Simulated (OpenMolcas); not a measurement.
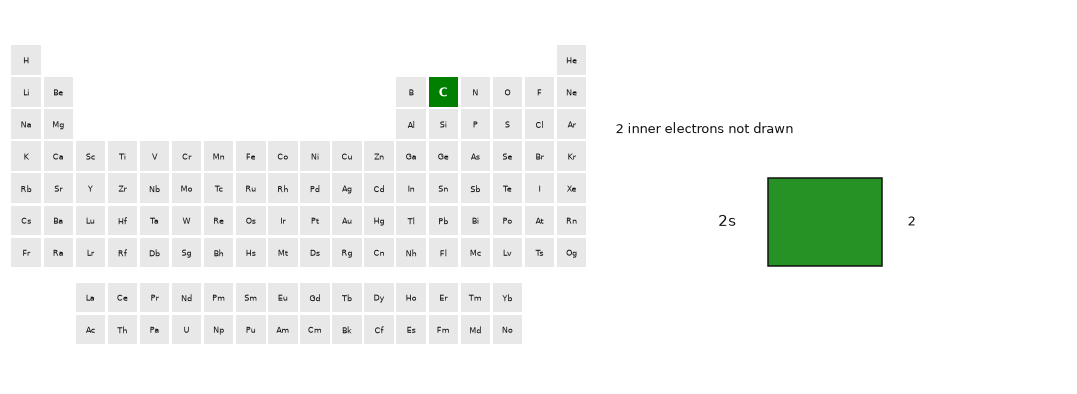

Figure 1. Left, the place of carbon in the periodic table; right, the outer shells of the leading configuration of the lowest level: a box for each of the 2l + 1 orbitals, shaded by the share of the shell that is filled, with the electron count at the right.

## C²⁺: multiconfigurational calculation

C²⁺. Computed at this level: state-averaged SS-CASPT2, IPEA shift 0.5, sigma2 shift 0.1 hartree, closed shells 1s correlated, active space 2 electrons in the shells 2s 2p 3s 3p, basis ANO-RCC-VQZP, DKH2 scalar Hamiltonian, spin-orbit coupling by RASSI with atomic mean-field integrals (OpenMolcas).

### The input
```
&GATEWAY
Coord
1

C 0.0 0.0 0.0
Basis=ANO-RCC-VQZP
Group=XYZ
NoMove
AngMom=0.0 0.0 0.0
AMFI
&SEWARD
&RASSCF
FileOrb=start.orb
Symmetry=1
Spin=3
nActEl=2 0 0
Inactive=1 0
Ras2=1 3
CIRoot=3 3 1
SDav=3
CIMx=300
Iter=120 100
PrWF=0.3
OrbListing=Nothing
MaxOrb=0
Atom
>>> COPY $Project.JobIph JOBPRE
&RASSCF
FileOrb=start.orb
Symmetry=1
Spin=3
nActEl=2 0 0
Inactive=1 0
Ras2=2 6
CIRoot=3 3 1
SDav=16
CIMx=300
Iter=120 100
PrWF=0.3
OrbListing=Nothing
MaxOrb=0
Atom
>>> COPY $Project.JobIph JOB001
&RASSCF
FileOrb=start.orb
Symmetry=1
Spin=1
nActEl=2 0 0
Inactive=1 0
Ras2=2 6
CIRoot=19 19 1
SDav=24
CIMx=300
Iter=120 100
PrWF=0.3
OrbListing=Nothing
MaxOrb=0
Atom
CIOnly
>>> COPY $Project.JobIph JOB002
&RASSCF
FileOrb=start.orb
Symmetry=2
Spin=3
nActEl=2 0 0
Inactive=1 0
Ras2=2 6
CIRoot=3 3 1
SDav=12
CIMx=300
Iter=120 100
PrWF=0.3
OrbListing=Nothing
MaxOrb=0
Atom
>>> COPY $Project.JobIph JOB003
&RASSCF
FileOrb=start.orb
Symmetry=2
Spin=1
nActEl=2 0 0
Inactive=1 0
Ras2=2 6
CIRoot=12 12 1
SDav=12
CIMx=300
Iter=120 100
PrWF=0.3
OrbListing=Nothing
MaxOrb=0
Atom
CIOnly
>>> COPY $Project.JobIph JOB004
&RASSI
NrOfJobIphs=4 3 7 3 3
1 2 3
1 2 3 4 5 6 7
1 2 3
1 2 3
IphNames
JOB001
JOB002
JOB003
JOB004
EJob
SpinOrbit
DIPRint=1.0
SOCoupling=1000.0
Subsets=2
MEES
Property=10
'ANGMOM' 1 'ANGMOM' 2 'ANGMOM' 3 'MLTPL  1' 1 'MLTPL  1' 2 'MLTPL  1' 3
'AMFI' 1 'AMFI' 2 'AMFI' 3 'MLTPL  2' 6
SOProperty=3
'ANGMOM' 1 'ANGMOM' 2 'ANGMOM' 3
>>> COPY JOB001 $Project.JobIph
&CASPT2
Multistate=3 1 2 3
Frozen=0 0
IPEA=0.5
Sig2=0.1
MaxIter=60
WThr=0.0 0.3 0.05
PrWF=0.5
NoMix
>>> COPY JOB002 $Project.JobIph
&CASPT2
Multistate=7 1 2 3 4 5 6 7
Frozen=0 0
IPEA=0.5
Sig2=0.1
MaxIter=60
WThr=0.0 0.3 0.05
PrWF=0.5
NoMix
>>> COPY JOB003 $Project.JobIph
&CASPT2
Multistate=3 1 2 3
Frozen=0 0
IPEA=0.5
Sig2=0.1
MaxIter=60
WThr=0.0 0.3 0.05
PrWF=0.5
NoMix
>>> COPY JOB004 $Project.JobIph
&CASPT2
Multistate=3 1 2 3
Frozen=0 0
IPEA=0.5
Sig2=0.1
MaxIter=60
WThr=0.0 0.3 0.05
PrWF=0.5
NoMix
```

The file start.orb holds starting orbitals from an earlier step. A driver script formed the levels outside the program, from RASSI's spin-orbit matrix and the CASPT2 energies (for multi-state variants, the effective Hamiltonian), averaged over the components of each term or state. The log and the time are those of the CASPT2 step.

Hardware: 1 thread of Arm Neoverse V1, 112 GiB of memory available, shared host.

Run as:
```bash
OMP_NUM_THREADS=1 MOLCAS_MEM=2252 MOLCAS_PROJECT=a pymolcas a.inp > a.log  # once for each step of the input, in one work folder
```

### Log (extracts)
```
--- CASPT2 ---
Orbital specifications:
      -----------------------

      Symmetry species                           1   2
                                                ag  au
      Frozen orbitals                            0   0
      Inactive orbitals                          1   0
      Active orbitals                            2   6
      Secondary orbitals                        26  20
      Deleted orbitals                           0   0
      Number of basis functions                 29  26
Type of calculation                        MS-CASPT2
      Fock operator                              state-specific
      IPEA shift                                 0.50
      Real shift                                 0.00
      Imaginary shift                            0.00
      Sigma^2 regularizer                        0.10
      The input orbitals will be transformed to quasi-canonical
Reference energy:         -35.8597396348
      E2 (Non-variational):      -0.0237665433
      Shift correction:          -0.0000000006
      E2 (Variational):          -0.0237665439
      Total energy:             -35.8835061787
      Residual norm:              0.0000001381
      Reference weight:           0.99783
      Contributions to the CASPT2 correlation energy
      Active & Virtual Only:         -0.0058109369
      One Inactive Excited:          -0.0077026306
      Two Inactive Excited:          -0.0102529757
Reference energy:         -35.8597396348
      E2 (Non-variational):      -0.0237662464
      Shift correction:          -0.0000000006
      E2 (Variational):          -0.0237662470
      Total energy:             -35.8835058818
      Residual norm:              0.0000001381
      Reference weight:           0.99783
      Contributions to the CASPT2 correlation energy
      Active & Virtual Only:         -0.0058109381
      One Inactive Excited:          -0.0077023325
      Two Inactive Excited:          -0.0102529757
::    CASPT2 Root  1     Total energy:    -35.88350618
::    CASPT2 Root  2     Total energy:    -35.88350588
::    CASPT2 Root  3     Total energy:    -35.88350673
::    MS-CASPT2 Root  1     Total energy:    -35.88350673
::    MS-CASPT2 Root  2     Total energy:    -35.88350618
::    MS-CASPT2 Root  3     Total energy:    -35.88350588
--- CASPT2 ---
Orbital specifications:
      -----------------------

      Symmetry species                           1   2
                                                ag  au
      Frozen orbitals                            0   0
      Inactive orbitals                          1   0
      Active orbitals                            2   6
      Secondary orbitals                        26  20
      Deleted orbitals                           0   0
      Number of basis functions                 29  26
Type of calculation                        MS-CASPT2
      Fock operator                              state-specific
      IPEA shift                                 0.50
      Real shift                                 0.00
      Imaginary shift                            0.00
      Sigma^2 regularizer                        0.10
      The input orbitals will be transformed to quasi-canonical
Reference energy:         -36.4917879607
      E2 (Non-variational):      -0.0179401278
      Shift correction:          -0.0000000021
      E2 (Variational):          -0.0179401299
      Total energy:             -36.5097280906
      Residual norm:              0.0000005769
      Reference weight:           0.99831
      Contributions to the CASPT2 correlation energy
      Active & Virtual Only:         -0.0048763673
      One Inactive Excited:          -0.0039643296
      Two Inactive Excited:          -0.0090994309
Reference energy:         -35.7847936697
      E2 (Non-variational):      -0.0559382026
      Shift correction:          -0.0000000082
      E2 (Variational):          -0.0559382108
      Total energy:             -35.8407318805
      Residual norm:              0.0000008775
      Reference weight:           0.97839
      Contributions to the CASPT2 correlation energy
      Active & Virtual Only:         -0.0386259429
      One Inactive Excited:          -0.0070463110
      Two Inactive Excited:          -0.0102659487
::    CASPT2 Root  1     Total energy:    -36.50972809
::    CASPT2 Root  2     Total energy:    -35.84073188
::    CASPT2 Root  3     Total energy:    -35.84073204
::    CASPT2 Root  4     Total energy:    -35.84073218
::    CASPT2 Root  5     Total energy:    -35.84073538
::    CASPT2 Root  6     Total energy:    -35.84073880
::    CASPT2 Root  7     Total energy:    -35.67642166
::    MS-CASPT2 Root  1     Total energy:    -36.50987583
::    MS-CASPT2 Root  2     Total energy:    -35.84073919
::    MS-CASPT2 Root  3     Total energy:    -35.84073564
::    MS-CASPT2 Root  4     Total energy:    -35.84073231
::    MS-CASPT2 Root  5     Total energy:    -35.84073193
::    MS-CASPT2 Root  6     Total energy:    -35.84073119
::    MS-CASPT2 Root  7     Total energy:    -35.67627392
--- CASPT2 ---
Orbital specifications:
      -----------------------

      Symmetry species                           1   2
                                                ag  au
      Frozen orbitals                            0   0
      Inactive orbitals                          1   0
      Active orbitals                            2   6
      Secondary orbitals                        26  20
      Deleted orbitals                           0   0
      Number of basis functions                 29  26
Type of calculation                        MS-CASPT2
      Fock operator                              state-specific
      IPEA shift                                 0.50
      Real shift                                 0.00
      Imaginary shift                            0.00
      Sigma^2 regularizer                        0.10
      The input orbitals will be transformed to quasi-canonical
Reference energy:         -36.2513492253
      E2 (Non-variational):      -0.0197139550
      Shift correction:          -0.0000000000
      E2 (Variational):          -0.0197139550
      Total energy:             -36.2710631803
      Residual norm:              0.0000001577
      Reference weight:           0.99730
      Contributions to the CASPT2 correlation energy
      Active & Virtual Only:         -0.0053311335
      One Inactive Excited:          -0.0048891031
      Two Inactive Excited:          -0.0094937184
Reference energy:         -36.2513492253
      E2 (Non-variational):      -0.0197139546
      Shift correction:          -0.0000000000
      E2 (Variational):          -0.0197139547
      Total energy:             -36.2710631799
      Residual norm:              0.0000001577
      Reference weight:           0.99730
      Contributions to the CASPT2 correlation energy
      Active & Virtual Only:         -0.0053311332
      One Inactive Excited:          -0.0048891031
      Two Inactive Excited:          -0.0094937184
::    CASPT2 Root  1     Total energy:    -36.27106318
::    CASPT2 Root  2     Total energy:    -36.27106318
::    CASPT2 Root  3     Total energy:    -36.27106318
::    MS-CASPT2 Root  1     Total energy:    -36.27106318
::    MS-CASPT2 Root  2     Total energy:    -36.27106318
::    MS-CASPT2 Root  3     Total energy:    -36.27106318
--- CASPT2 ---
Orbital specifications:
      -----------------------

      Symmetry species                           1   2
                                                ag  au
      Frozen orbitals                            0   0
      Inactive orbitals                          1   0
      Active orbitals                            2   6
      Secondary orbitals                        26  20
      Deleted orbitals                           0   0
      Number of basis functions                 29  26
Type of calculation                        MS-CASPT2
      Fock operator                              state-specific
      IPEA shift                                 0.50
      Real shift                                 0.00
      Imaginary shift                            0.00
      Sigma^2 regularizer                        0.10
      The input orbitals will be transformed to quasi-canonical
Reference energy:         -35.9764103266
      E2 (Non-variational):      -0.0609234317
      Shift correction:          -0.0000000026
      E2 (Variational):          -0.0609234343
      Total energy:             -36.0373337608
      Residual norm:              0.0000003465
      Reference weight:           0.98335
      Contributions to the CASPT2 correlation energy
      Active & Virtual Only:         -0.0437114856
      One Inactive Excited:          -0.0076410923
      Two Inactive Excited:          -0.0095708537
Reference energy:         -35.9764103266
      E2 (Non-variational):      -0.0609234347
      Shift correction:          -0.0000000026
      E2 (Variational):          -0.0609234373
      Total energy:             -36.0373337639
      Residual norm:              0.0000003465
      Reference weight:           0.98335
      Contributions to the CASPT2 correlation energy
      Active & Virtual Only:         -0.0437114891
      One Inactive Excited:          -0.0076410919
      Two Inactive Excited:          -0.0095708537
::    CASPT2 Root  1     Total energy:    -36.03733376
::    CASPT2 Root  2     Total energy:    -36.03733376
::    CASPT2 Root  3     Total energy:    -36.03733376
::    MS-CASPT2 Root  1     Total energy:    -36.03733376
::    MS-CASPT2 Root  2     Total energy:    -36.03733376
::    MS-CASPT2 Root  3     Total energy:    -36.03733376
```

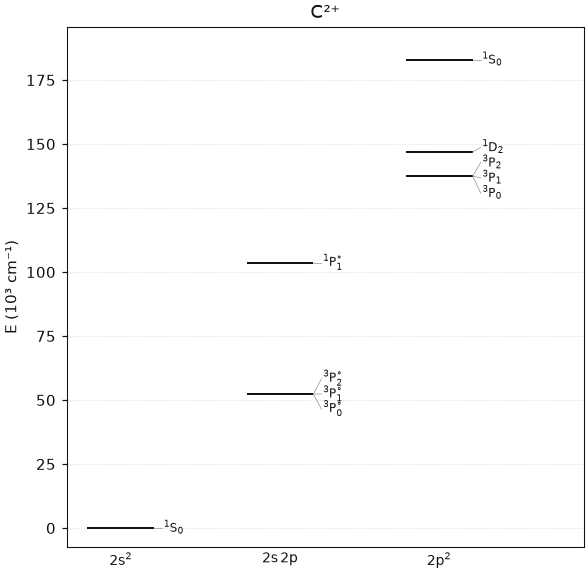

Figure 2. Level diagram of C²⁺ (carbon, Z = 6). The lowest level is 2s² ¹S₀. The first excited level, 2s 2p ³P°₀, lies at 52,300 cm⁻¹. It is also the lowest level of opposite parity. The leading LS term holds 100 % of a level on average.

| Configuration | Level | E (cm⁻¹) | LS purity (%) |
| --- | --- | --- | --- |
| 2s² | ¹S₀ | 0 | 100 |
| 2s 2p | ³P°₀ | 52,330 | 100 |
| 2s 2p | ³P°₁ | 52,350 | 100 |
| 2s 2p | ³P°₂ | 52,410 | 100 |
| 2s 2p | ¹P°₁ | 103,700 | 100 |
| 2p² | ³P₀ | 137,400 | 100 |
| 2p² | ³P₁ | 137,400 | 100 |
| 2p² | ³P₂ | 137,500 | 100 |
| 2p² | ¹D₂ | 146,800 | 100 |
| 2p² | ¹S₀ | 182,900 | 100 |

### Key numbers

- outcome: converged
- lowest level: 2s² ¹S₀
- first excited level: 2s 2p ³P°₀, 52,327 cm⁻¹ (measured: 52,367)
- energy of the lowest spin-free term: −36.50973 hartree
- energy of the lowest spin-orbit level: −36.50973 hartree
- CASPT2 correlation energy: −0.0179 hartree
- largest spread among components of a term: 1.5 cm⁻¹
- lowest reference weight: 0.978
- wall time: 4.1 s

### Notes

The run is of multi-state type; this report uses its single-state energies. To bear in mind: extra active shells serve correlation only, their own levels not computed; only configurations of the active space are included.
